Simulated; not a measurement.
# ε₂ of LiNbO₃ by r²SCAN, PBE and PBEsol

LiNbO₃, trigonal, space group R3c (No. 161), a = 5.152 Å and c = 13.869 Å. The same cell was run with r²SCAN, PBE and PBEsol on 6 × 6 × 6 k-points with the bands interpolated in between, for independent particles. The plot shows ε₂ for a field across the optic axis.

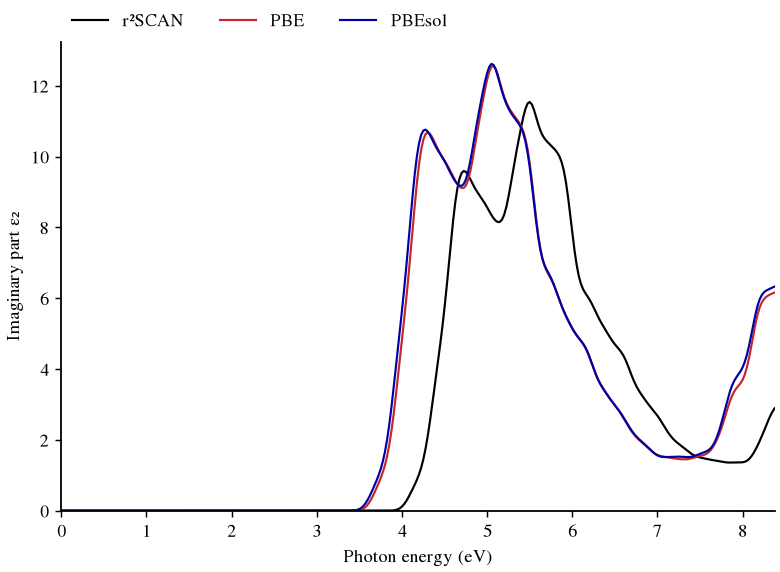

| functional | smallest vertical gap (eV) | ε∞, field across the optic axis |
| --- | --- | --- |
| r²SCAN | 4.04 | 5.34 |
| PBE | 3.62 | 5.93 |
| PBEsol | 3.58 | 6.03 |

r²SCAN opens the widest vertical gap, 4.04 eV, 0.46 eV more than PBEsol, and has the lowest ε∞. Moved up by 0.45 eV, the curve of PBEsol stays within 11 % of the tallest peak from that of r²SCAN. The attraction between electron and hole is left out; it would move strength to lower energies. Local fields are left out. All of these functionals as a rule give too small a gap.

Unless a measurement is named, the values are calculated.

Measured cost of the runs behind these results (SCF, optical response and bands, LiNbO3, 10 atoms, k-mesh 5×5×5, dense mesh 6×6×6), all on 4 threads of Arm Neoverse V2, shared host:

| level | cutoff | wall time |
| --- | --- | --- |
| PBEsol | 420 eV | 41 s |
| r2SCAN | 500 eV | 68 s |
| PBE | 420 eV | 40 s |
